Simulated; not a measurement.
# YTl2: the cost of one run

Method: DFT PBE, scalar-relativistic, plane waves, PAW.

1 further run of the same task is left out (set aside as unsound or not needed).

### Step 1. The starting structure

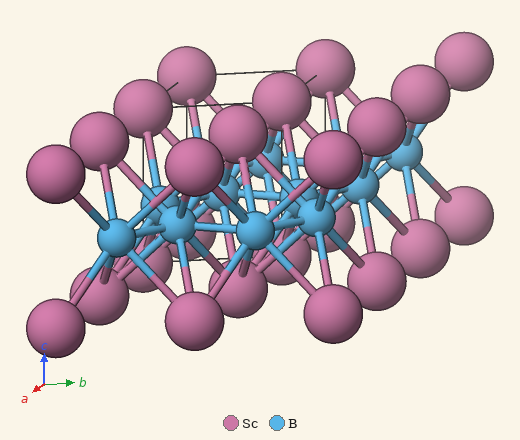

Start, viewed slightly off an axis; scandium pink, boron blue. 3×2×1 cells are drawn. Atoms on the faces are drawn again on the opposite ones.

As a file:

```
CELL_PARAMETERS angstrom
3.14319 0.00000 0.00000
-1.57159 2.72208 0.00000
0.00000 0.00000 3.52216
ATOMIC_POSITIONS crystal
Sc 0.00000 0.00000 0.00000
B 0.33333 0.66667 0.50000
B 0.66667 0.33333 0.50000
```

It is the result of an earlier relaxation at this level (volume 10.05 Å³/atom; gap on the mesh: none (metal)).

### Step 2. Swap B → Tl, Sc → Y

The start of YTl2: fractional positions of relaxed ScB2, cell scaled by 1.267, a guess from tabulated radii.

### Step 3. Quick check of gap, pressure and forces (YTl2)

Input file input.yaml:

```yaml
crystal:
  lattice:
    - [3.9814786087, 0.0, 0.0]
    - [-1.9907393044, 3.4480616198, 0.0]
    - [0.0, 0.0, 4.4615310024]
  atoms:
    - { symbol: "Y", position: [0.0, 0.0, 0.0] }
    - { symbol: Tl, position: [0.3333333333, 0.6666666667, 0.5] }
    - { symbol: Tl, position: [0.6666666667, 0.3333333333, 0.5] }
basis:
  ecutwfc: 420
kpoints:
  mp_grid: { grid: [6, 6, 4] }
hamiltonian:
  xc: pbe
scf:
  occupations: { method: gaussian, width: 0.1 }
output:
  forces: true
  stress: true
  eigenvalues: true
```

Q: Estimate wall time and peak memory on 1 thread of an Arm CPU, shared host.

About 1.5 s, with a peak of 0.31 GiB.
